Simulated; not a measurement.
# Relaxation around La on the Li site in Li₂ZnCl₄

La on the Li site in Li₂ZnCl₄, a crystal with space group Fd3̄m: charge state +2, in a supercell of 56 atoms. The atoms were relaxed with PBEsol.

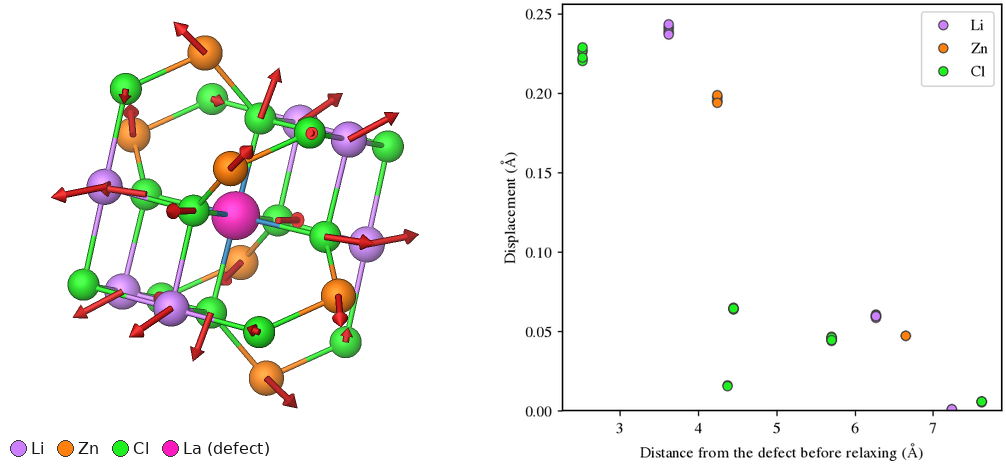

Left: the surroundings of the defect before relaxing, with arrows 6 times as long as the displacements. Right: how far each other atom moves.

The nearest neighbours of the La atom are six Cl. Their distance from it grows from 2.52 to 2.75 Å on average. The largest displacement of another atom is 0.24 Å; beyond 5.1 Å, half the shortest distance between a defect and its periodic image, no atom moves by more than 0.07 Å.

Measured cost: 44 s on 4 threads of Arm Neoverse V1, shared host (relaxation of atoms, PBEsol, Li15LaZn8Cl32, 56 atoms, charge +2, k-mesh 1×1×1, cutoff 420 eV).
